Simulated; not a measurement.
**CaWO4 (C2/c): the host for defect calculations**

Aim: the runs on the perfect crystal CaWO4 (C2/c) that a defect calculation needs first.

Main program and level: unnamed code; plane-wave PAW DFT, LDA; relaxation of the host's cell and atoms, in the first sound run; inputs show where later runs differ.

### 1. The structure

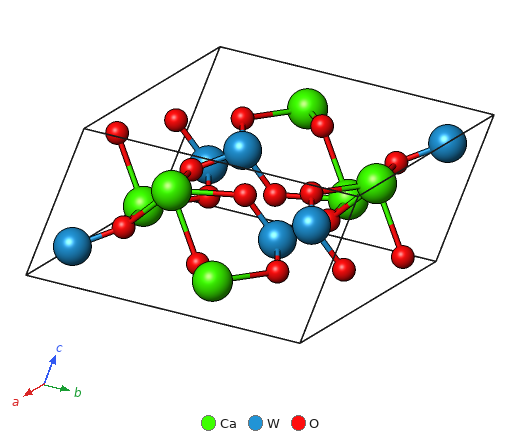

Start, viewed slightly off an axis; calcium green, tungsten blue, oxygen red. This picture shows the conventional cell, with its axes. Some periodic images of atoms are drawn too.

### 2. Host cell relaxation

Lattice and positions are set free, within the symmetry that the program keeps.

cell/input.yaml

```yaml
crystal:
  lattice:
    - [3.7058642, -5.687222, 0.0]
    - [3.7058642, 5.687222, 0.0]
    - [-3.607128, 0.0, 3.8669312]
  atoms:
    - { symbol: Ca, position: [0.627527, 0.372473, 0.25] }
    - { symbol: Ca, position: [0.372473, 0.627527, 0.75] }
    - { symbol: W, position: [0.116432, 0.883568, 0.25] }
    - { symbol: W, position: [0.883568, 0.116432, 0.75] }
    - { symbol: O, position: [0.938902, 0.358789, 0.658048] }
    - { symbol: O, position: [0.641211, 0.061098, 0.841952] }
    - { symbol: O, position: [0.061098, 0.641211, 0.341952] }
    - { symbol: O, position: [0.358789, 0.938902, 0.158048] }
    - { symbol: O, position: [0.273271, 0.20704, 0.648607] }
    - { symbol: O, position: [0.79296, 0.726729, 0.851393] }
    - { symbol: O, position: [0.726729, 0.79296, 0.351393] }
    - { symbol: O, position: [0.20704, 0.273271, 0.148607] }
basis:
  ecutwfc: 420
  xc_grid: 2
hamiltonian:
  xc: lda
kpoints:
  mp_grid: { grid: [6, 6, 7] }
scf:
  occupations: { method: fixed }
  max_iter: 100
relax:
  f_tol: 0.005
  max_steps: 60
  cell: {}
output:
  forces: true
  stress: true
checkpoint:
  write: "../cell.run"
  compress: false
  write_wavefunctions: false
  write_every: 100000
```

Started as:

```
$ dft run input.yaml --threads 4 --pin off --max-ram 7536MiB --backend cpu --events-out ev --progress --plain --runs-dir out
```

Numbers of over 12 decimals in the logs are rounded to 6 here.

The program printed:

```text
[... repeated set-up lines and file paths are left out, and long positions are rounded to six places ...]
Engine: dft, aarch64-unknown-linux-gnu
Pseudopotentials: kind: paw
Pseudopotential: Ca, paw, valence charge 10, recommended cutoff 420 eV (normal), Ca.paw
Pseudopotential: W, paw, valence charge 14, recommended cutoff 420 eV (normal), W.paw
Pseudopotential: O, paw, valence charge 6, recommended cutoff 420 eV (normal), O.paw
Functional definition: SPW92
  exchange = slater_x
  correlation = pw_c
Crystal: 12 atoms, lattice volume = 162.999 Å³
Basis set: ecut = 420 eV, 3181 PW (Γ), exchange–correlation on 96×96×72 points (8 copies of the dense FFT grid, shifted against one another)
Bands: 60, of which v1, the nominal top of the filled ones, is band 48 counted from 1 (47 counted from 0)
Symmetry: 4 space group operations
Space group: C2/c (ITA 15), of the structure as read, at distance tolerance 5.5e-5 Å
k-points: 76 of 252
Non-local potential: Ca, projectors of the file, l = 0: 3, l = 1: 2, l = 2: 2
Non-local potential: W, projectors of the file, l = 0: 3, l = 1: 2, l = 2: 2, l = 3: 1
Non-local potential: O, projectors of the file, l = 0: 2, l = 1: 2, l = 2: 1
PAW form: soft (Blöchl's): semilocal exchange-correlation on the pseudo side does not see the compensation charge
PAW frozen core: Ca, regenerated for the run's functional, and the local potential with it (the file was generated under x = pbe(κ = 0.804, μ = 0.219515), c = pbe(β = 0.066725))
PAW frozen core: W, regenerated for the run's functional, and the local potential with it (the file was generated under x = pbe(κ = 0.804, μ = 0.219515), c = pbe(β = 0.066725))
PAW frozen core: O, regenerated for the run's functional, and the local potential with it (the file was generated under x = pbe(κ = 0.804, μ = 0.219515), c = pbe(β = 0.066725))
PAW one-centre angular grid: Ca, 110 points (default); XC on 64 Gauss nodes
PAW one-centre angular grid: W, 590 points (default); XC on 64 Gauss nodes
PAW one-centre angular grid: O, 110 points (default); XC on 64 Gauss nodes
Initial density: superposition of atomic densities (neutral atoms: chi_scale 0, normalization atom), corrected by the library's trained network
Initial wavefunctions: pseudopotential atomic-orbital guess
Functional: x = slater, c = lda
SCF iter   1: F=—  HF=-28258.686390 eV  |F-HF|=—  |Δ(HF+E_count)|=         —  Δρ=1.86e-2  dr2=5.49e-1  ethr=1.77e-3  ⟨swp⟩=5.0  Hψ=16154  notcnv=0  defer=716
preconditioner: auto → Resta (q_TF=auto, 2.498 Å⁻¹)  ε∞=4.7  [insulator: Δε(μ)=3.436 eV  Ē_g=13.253 eV  n_scr=36 (ndim 8)  ℏωp=25.4 eV  f_vac=0.048  ε∞_Penn≈4.7]
SCF iter   2: F=—  HF=-28258.585679 eV  |F-HF|=—  |Δ(HF+E_count)|=   1.01e-1  Δρ=8.03e-3  dr2=1.08e-1  ethr=5.72e-4  ⟨swp⟩=2.0  Hψ=7303  notcnv=0  defer=669
SCF iter   3: F=—  HF=-28258.565840 eV  |F-HF|=—  |Δ(HF+E_count)|=   1.98e-2  Δρ=2.64e-3  dr2=1.00e-2  ethr=1.12e-4  ⟨swp⟩=2.0  Hψ=5935  notcnv=0  defer=445
automatic band count: iteration 3 solves 56 bands in place of 60: the levels show a gap, and the empty bands left out lie too high to hold charge; the band table lists the bands solved (type scf.n_extra_bands for more)
SCF iter   4: F=—  HF=-28258.563078 eV  |F-HF|=—  |Δ(HF+E_count)|=   2.76e-3  Δρ=5.76e-4  dr2=5.28e-4  ethr=1.05e-5  ⟨swp⟩=2.3  Hψ=5958  notcnv=0  defer=456
SCF iter   5: F=—  HF=-28258.563080 eV  |F-HF|=—  |Δ(HF+E_count)|=   1.79e-6  Δρ=4.86e-4  dr2=3.74e-4  ethr=5.50e-7  ⟨swp⟩=2.0  Hψ=6432  notcnv=0  defer=456
SCF iter   6: F=—  HF=-28258.563025 eV  |F-HF|=—  |Δ(HF+E_count)|=   5.56e-5  Δρ=7.85e-5  dr2=8.41e-6  ethr=3.90e-7  ⟨swp⟩=2.0  Hψ=5671  notcnv=0  defer=304
SCF iter   7: F=—  HF=-28258.562952 eV  |F-HF|=—  |Δ(HF+E_count)|=   7.28e-5  Δρ=1.97e-5  dr2=6.54e-7  ethr=8.76e-9  ⟨swp⟩=2.3  Hψ=5791  notcnv=0  defer=304
SCF iter   8: F=-28258.562952 eV  HF=-28258.562952 eV  |F-HF|=1.16e-8  |Δ(HF+E_count)|=   1.64e-7  Δρ=4.35e-6  dr2=2.90e-8  ethr=1.04e-10  ⟨swp⟩=4.9  Hψ=15322  notcnv=0
SCF 1 converged in 8 iterations: F = -28258.562952 eV  dr2 = 2.90e-8
  greatest PAW one-centre occupation: 1.000 electrons in one spin orbital (limit 2), on the W atom at site 3 (counted from 0), in its partial waves of l = 0
relax step   1: F+E_penalty+E_count = -28258.56295193 eV  Δ(F+E_penalty+E_count) = +0.000e0 eV  max|allowed force component| = 1.250e0 eV/Å  Δτ_max = 0.0000 Å  P = -14.847 GPa  Ω = 162.999 Å³  (8 SCF iters, dr2 threshold 1.00e-7 eV, accepted)
[... the SCF cycles and remarks between the steps are left out from here to the last step ...]
relax step   2: F+E_penalty+E_count = -28259.34037926 eV  Δ(F+E_penalty+E_count) = -7.774e-1 eV  max|allowed force component| = 2.073e-1 eV/Å  Δτ_max = 0.0446 Å  P = +2.828 GPa  Ω = 144.160 Å³  energy of the carried Pulay correction = +9.885e-2 eV  (8 SCF iters, dr2 threshold 1.20e-6 eV, accepted)
relax step   3: F+E_penalty+E_count = -28259.34617844 eV  Δ(F+E_penalty+E_count) = -5.799e-3 eV  max|allowed force component| = 5.087e-2 eV/Å  Δτ_max = 0.0170 Å  P = -0.356 GPa  Ω = 147.355 Å³  energy of the carried Pulay correction = +8.124e-2 eV  (7 SCF iters, dr2 threshold 1.20e-6 eV, accepted)
relax step   4: F+E_penalty+E_count = -28259.35198234 eV  Δ(F+E_penalty+E_count) = -5.804e-3 eV  max|allowed force component| = 2.273e-2 eV/Å  Δτ_max = 0.0079 Å  P = -0.089 GPa  Ω = 146.856 Å³  energy of the carried Pulay correction = +8.397e-2 eV  (5 SCF iters, dr2 threshold 1.20e-6 eV, accepted)
relax step   5: F+E_penalty+E_count = -28259.35343115 eV  Δ(F+E_penalty+E_count) = -1.449e-3 eV  max|allowed force component| = 7.933e-3 eV/Å  Δτ_max = 0.0049 Å  P = +0.044 GPa  Ω = 146.693 Å³  energy of the carried Pulay correction = +8.486e-2 eV  (6 SCF iters, dr2 threshold 1.02e-7 eV, accepted)
relax step   6: F+E_penalty+E_count = -28259.35335479 eV  Δ(F+E_penalty+E_count) = +7.636e-5 eV  max|allowed force component| = 4.364e-3 eV/Å  Δτ_max = 0.0021 Å  P = +0.014 GPa  Ω = 146.725 Å³  energy of the carried Pulay correction = +8.468e-2 eV  (5 SCF iters, dr2 threshold 1.79e-8 eV, accepted)
relax step   7: F+E_penalty+E_count = -28259.30319123 eV  Δ(F+E_penalty+E_count) = +5.016e-2 eV  max|allowed force component| = 3.368e-3 eV/Å  Δτ_max = 0.0000 Å  P = -0.597 GPa  Ω = 146.725 Å³  stress off target by 6.45e-1 GPa  SCF on the basis re-selected at this cell (its energy is not comparable with the rows above)  (7 SCF iters)
relax step   8: F+E_penalty+E_count = -28259.30896597 eV  Δ(F+E_penalty+E_count) = -5.775e-3 eV  max|allowed force component| = 1.428e-2 eV/Å  Δτ_max = 0.0037 Å  P = +0.033 GPa  Ω = 145.939 Å³  energy of the carried Pulay correction = +4.237e-3 eV  (6 SCF iters, dr2 threshold 1.04e-6 eV, accepted)
relax step   9: F+E_penalty+E_count = -28259.30935750 eV  Δ(F+E_penalty+E_count) = -3.915e-4 eV  max|allowed force component| = 5.335e-2 eV/Å  Δτ_max = 0.0066 Å  P = -0.271 GPa  Ω = 145.802 Å³  energy of the carried Pulay correction = +4.974e-3 eV  (7 SCF iters, dr2 threshold 1.27e-8 eV, rejected (line search))
relax step  10: F+E_penalty+E_count = -28259.30953166 eV  Δ(F+E_penalty+E_count) = -5.657e-4 eV  max|allowed force component| = 4.990e-3 eV/Å  Δτ_max = 0.0033 Å  P = -0.007 GPa  Ω = 145.845 Å³  energy of the carried Pulay correction = +4.746e-3 eV  (8 SCF iters, accepted)
relax step  11: F+E_penalty+E_count = -28259.30486537 eV  Δ(F+E_penalty+E_count) = +4.666e-3 eV  max|allowed force component| = 4.908e-3 eV/Å  Δτ_max = 0.0000 Å  P = -0.039 GPa  Ω = 145.845 Å³  stress off target by 5.23e-2 GPa  SCF on the basis re-selected at this cell (its energy is not comparable with the rows above)  (6 SCF iters)
relax step  12: F+E_penalty+E_count = -28259.30524521 eV  Δ(F+E_penalty+E_count) = -3.798e-4 eV  max|allowed force component| = 7.342e-4 eV/Å  Δτ_max = 0.0030 Å  P = -0.001 GPa  Ω = 145.779 Å³  energy of the carried Pulay correction = +3.641e-4 eV  (7 SCF iters, dr2 threshold 6.84e-9 eV, accepted)
iter 1 solved again at ethr=1.52e-8 eV; its pass at ethr=3.10e-3 eV (dr2=1.46e-5 eV) is discarded
SCF iter   1: F=—  HF=-28259.305084 eV  |F-HF|=—  |Δ(HF+E_count)|=         —  Δρ=1.04e-5  dr2=2.04e-8  ethr=1.52e-8  ⟨swp⟩=4.0  Hψ=30230  notcnv=0  defer=760
SCF iter   2: F=—  HF=-28259.304794 eV  |F-HF|=—  |Δ(HF+E_count)|=   2.90e-4  Δρ=5.22e-6  dr2=6.23e-9  ethr=2.12e-11  ⟨swp⟩=2.7  Hψ=7213  notcnv=0  defer=699
SCF iter   3: F=—  HF=-28259.304794 eV  |F-HF|=—  |Δ(HF+E_count)|=   4.58e-9  Δρ=1.77e-6  dr2=2.37e-9  ethr=6.49e-12  ⟨swp⟩=2.0  Hψ=5767  notcnv=0  defer=699
SCF iter   4: F=-28259.304794 eV  HF=-28259.304794 eV  |F-HF|=3.64e-12  |Δ(HF+E_count)|=  1.06e-10  Δρ=1.61e-7  dr2=3.87e-11  ethr=1.00e-12  ⟨swp⟩=3.9  Hψ=18052  notcnv=0
SCF 13 converged in 4 iterations: F = -28259.304794 eV  dr2 = 3.87e-11
relax step  13: F+E_penalty+E_count = -28259.30479403 eV  Δ(F+E_penalty+E_count) = +4.512e-4 eV  max|allowed force component| = 7.278e-4 eV/Å  Δτ_max = 0.0000 Å  P = -0.002 GPa  Ω = 145.779 Å³  stress off target by 1.32e-2 GPa  SCF on the basis re-selected at this cell (its energy is not comparable with the rows above)  (4 SCF iters)
basis re-selected at this cell: Δ(F+E_penalty+E_count) = +4.512e-4 eV, ΔP = -0.001 GPa vs the last step (what re-selecting the basis moved, of the pressure what is left beyond the Pulay correction that the steps carried, after the strain that the cell walked [...]
SCF converged after 4 iterations
Free energy (F): -28259.304794 eV
Harris-Foulkes:  -28259.304794 eV  (|F-HF|=3.64e-12)
Internal energy: -28259.304794 eV  (E = F + TS)
E sigma→0 (E₀):  -28259.304794 eV
Fermi energy:    7.951087 eV
--- Per-component energies (eV) ---
  E_band       = -733.633430
  E_kinetic    = 2849.542913
  E_local      = -6102.403633  (includes V_loc(G=0)·N_el)
  E_nonlocal   = 544.411132
  E_hartree    = 2110.976167
  E_xc         = -1379.337653
  E_vxc        = -1562.020781  (∫ρ·V_xc dr)
  E_paw        = -19428.183606  (= ΣΔE_a)
  E_vpaw       = -685.135052  (= ΣTr[D̂ρ^β])
  E_aug_tail   = 0.019975  (compensation charges beyond the density's cutoff)
  E_ewald      = -6856.238098
  E_core_change = 1.908009  (= ΣΔE_core)
  E_smearing   = -0.000000  (= −TS)
  E_closure    = -0.000000  (closes the sum)
  Σ components = -28259.304794   (vs F -28259.304794, Δ=0.00e0)
--- Forces (eV/Å), atoms counted from 1 ---
  atom   1  Ca     0.00000000     0.00029401    -0.00000000
  atom   2  Ca     0.00000000    -0.00029401     0.00000000
  atom   3  W      0.00000000    -0.00025078     0.00000000
  atom   4  W     -0.00000000     0.00025078     0.00000000
  atom   5  O      0.00007245    -0.00042494    -0.00022661
  atom   6  O     -0.00007245    -0.00042494     0.00022661
  atom   7  O     -0.00007245     0.00042494     0.00022661
  atom   8  O      0.00007245     0.00042494    -0.00022661
  atom   9  O     -0.00032155     0.00066807     0.00072783
  atom  10  O      0.00032155     0.00066807    -0.00072783
  atom  11  O      0.00032155    -0.00066807    -0.00072783
  atom  12  O     -0.00032155    -0.00066807     0.00072783
  max |Σ_I F_I| component: 0.00e0 eV/Å
--- Stress (GPa, compression-positive) ---
       -0.013149      -0.000000      -0.000791
       -0.000000       0.000597       0.000000
       -0.000791       0.000000       0.005513
  P = ⅓ Tr σ = -0.0023 GPa (-0.023 kbar)
--- Relaxed structure (10 steps of the walk, 9 accepted, 3 SCFs on fresh bases) ---
  F+E_penalty+E_count = -28259.30479403 eV   max|allowed force component| = 7.278e-4 eV/Å   (the final SCF, on the basis selected at the relaxed cell)
  cell:  # Å, volume = 145.7791 Å³
    - [3.593181, -5.500750, -0.00528524]
    - [3.593181, 5.500750, -0.00528524]
    - [-3.502962, -1.0033493648893814e-17, 3.692928]
  atoms:
    - { symbol: Ca, position: [0.626336, 0.373664, 0.250000] }
    - { symbol: Ca, position: [0.373664, 0.626336, 0.75] }
    - { symbol: W, position: [0.117962, 0.882038, 0.250000] }
    - { symbol: W, position: [0.882038, 0.117962, 0.75] }
    - { symbol: O, position: [0.945445, 0.368032, 0.666822] }
    - { symbol: O, position: [0.631968, 0.054555, 0.833178] }
    - { symbol: O, position: [0.054555, 0.631968, 0.333178] }
    - { symbol: O, position: [0.368032, 0.945445, 0.166822] }
    - { symbol: O, position: [0.274536, 0.206088, 0.661401] }
    - { symbol: O, position: [0.793912, 0.725464, 0.838599] }
    - { symbol: O, position: [0.725464, 0.793912, 0.338599] }
    - { symbol: O, position: [0.206088, 0.274536, 0.161401] }
```

Run time: 1.8 min. Hardware: 4 threads of Arm Neoverse V1, shared host; peak memory 0.87 GiB.

The steps of the relaxation:

```csv
step,energy less that of the first step (eV),largest force component (eV/Å),pressure (GPa),volume (Å³)
1,0.0000,1.2500,-14.85,163.00
2,-0.7774,0.2073,2.83,144.16
3,-0.7832,0.0509,-0.36,147.36
4,-0.7890,0.0227,-0.09,146.86
5,-0.7905,0.0079,0.04,146.69
6,-0.7904,0.0044,0.01,146.72
7,-0.7402,0.0034,-0.60,146.72
8,-0.7460,0.0143,0.03,145.94
9,-0.7464,0.0534,-0.27,145.80
10,-0.7466,0.0050,-0.01,145.84
11,-0.7419,0.0049,-0.04,145.84
12,-0.7423,0.0007,0.00,145.78
13*,-0.7418,0.0007,0.00,145.78
```

Relaxation steps marked * repeat the geometry before them on a plane-wave basis chosen anew for their cell, so energy and pressure can jump there. The log counts 3 steps on a newly chosen plane-wave basis, not all of them marked here; energy and pressure can jump at such steps. Relaxation step 9 was tried and not accepted.

Forces are held to the 4 operations that the run works with; a distortion that breaks them can't arise in this run.

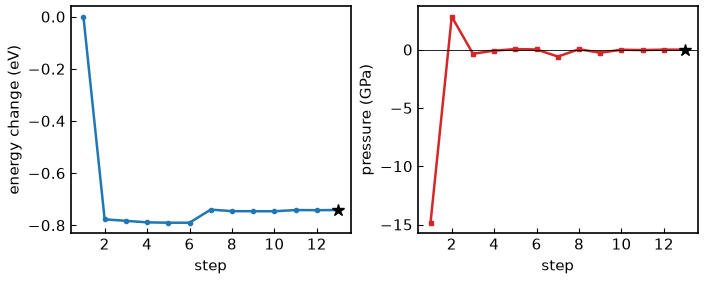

Energy and pressure along the relaxation. Stars mark steps on a basis chosen anew.

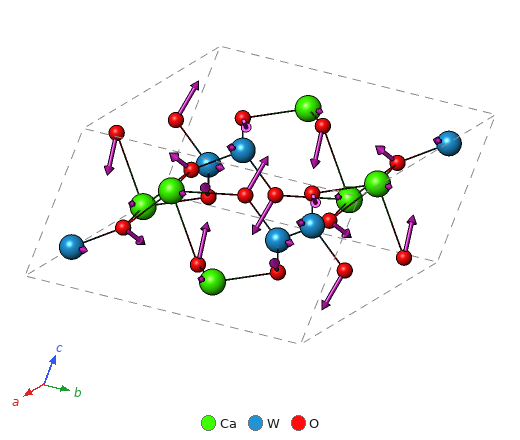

Displacements in the relaxation, exaggerated, measured against the changing cell; the longest in the cell stands for 0.07 Å. Some periodic images of atoms are drawn too.

```csv
cell as run,before,after,change
a (Å),6.788,6.570,-3.2 %
b (Å),6.788,6.570,-3.2 %
c (Å),5.288,5.090,-3.7 %
α (°),111.86,112.14,+0.3 %
β (°),111.86,112.14,+0.3 %
γ (°),113.82,113.69,-0.1 %
volume (Å³/atom),13.58,12.15,-10.6 %
```

The atoms that moved most (Å, as changes of fractional coordinates times the final cell):

```csv
atom,dx,dy,dz,length
O12,-0.044,0.012,0.047,0.065
O10,0.044,-0.012,-0.047,0.065
O9,-0.044,-0.012,0.047,0.065
O11,0.044,0.012,-0.047,0.065
O8,0.026,-0.015,0.032,0.044
O5,0.026,0.015,0.032,0.044
O7,-0.026,-0.015,-0.032,0.044
O6,-0.026,0.015,-0.032,0.044
```

This step gave:

| Quantity | Value |
| --- | --- |
| pressure | -0.002346 GPa |

The relaxation ends with a largest force component of 7.3e-4 eV/Å and a pressure of 0.00 GPa.

### 3. Primitive cell on a dense mesh

A dense mesh gives the host's converged energy, against which the supercell's sampling is tested.

This step: plane-wave PAW DFT, LDA; single point of the host's primitive cell on a dense mesh.

dense/input.yaml

```yaml
crystal:
  lattice:
    - [3.5931810353, -5.5007495298, -0.0052852356]
    - [3.5931810353, 5.5007495298, -0.0052852356]
    - [-3.5029620254, 0.0, 3.6929277157]
  atoms:
    - { symbol: Ca, position: [0.6263363706, 0.3736636294, 0.25] }
    - { symbol: Ca, position: [0.3736636294, 0.6263363706, 0.75] }
    - { symbol: W, position: [0.1179619337, 0.8820380663, 0.25] }
    - { symbol: W, position: [0.8820380663, 0.1179619337, 0.75] }
    - { symbol: O, position: [0.94544543, 0.3680318952, 0.6668224347] }
    - { symbol: O, position: [0.6319681048, 0.05455457, 0.8331775653] }
    - { symbol: O, position: [0.05455457, 0.6319681048, 0.3331775653] }
    - { symbol: O, position: [0.3680318952, 0.94544543, 0.1668224347] }
    - { symbol: O, position: [0.274535944, 0.2060878096, 0.6614009322] }
    - { symbol: O, position: [0.7939121904, 0.725464056, 0.8385990678] }
    - { symbol: O, position: [0.725464056, 0.7939121904, 0.3385990678] }
    - { symbol: O, position: [0.2060878096, 0.274535944, 0.1614009322] }
basis:
  ecutwfc: 420
  xc_grid: 2
hamiltonian:
  xc: lda
kpoints:
  mp_grid: { grid: [6, 6, 7] }
scf:
  occupations: { method: fermi_dirac, width: 0.01 }
  max_iter: 80
```

The program printed:

```text
[...]
Crystal: 12 atoms, lattice volume = 145.779 Å³
Basis set: ecut = 420 eV, 2863 PW (Γ), exchange–correlation on 90×90×72 points (8 copies of the dense FFT grid, shifted against one another)
Bands: 60, of which v1, the nominal top of the filled ones, is band 48 counted from 1 (47 counted from 0)
Symmetry: 4 space group operations
[...]
k-points: 76 of 252
[...]
SCF iter   1: F=—  HF=-28259.415636 eV  |F-HF|=—  |Δ(HF+E_count)|=         —  Δρ=1.85e-2  dr2=4.60e-1  ethr=1.77e-3  ⟨swp⟩=7.3  Hψ=20395  notcnv=0  defer=12
[...]
SCF iter   8: F=-28259.304794 eV  HF=-28259.304794 eV  |F-HF|=6.41e-9  |Δ(HF+E_count)|=   3.30e-8  Δρ=4.12e-6  dr2=2.63e-8  ethr=1.52e-10  ⟨swp⟩=3.0  Hψ=9122  notcnv=0
SCF 1 converged in 8 iterations: F = -28259.304794 eV  dr2 = 2.63e-8
[...]
SCF converged after 8 iterations
Free energy (F): -28259.304794 eV
[...]
Internal energy: -28259.304794 eV  (E = F + TS)
E sigma→0 (E₀):  -28259.304794 eV
Fermi energy:    9.936675 eV
[...]
```

Wall time 8.3 s (4 threads); peak memory 0.77 GiB; 32 s of CPU time.

In the SCF lines HF is the Harris–Foulkes energy and dr2 the Hartree energy of the density residual, in eV; the loop may stop once dr2 is under the threshold and the program's other checks hold. Hψ counts applications of the Hamiltonian.

(Part 1 of 3 ends here.)

[Logs are printed without paths, hosts, clocks, repeated set-up lines and the standing remarks that a program may print on its own settings, such as how far it seeks lower states.]

[Hosts, paths, dates, database ids (printed as entryN), source tags and the programs' standing remarks are cut or masked in the printed files.]

[Runs of the host that timed out are not shown.]

[For some hosts the program warned that the k-mesh of the response run may be too coarse for force constants and the static dielectric constant; such warnings are not always shown.]
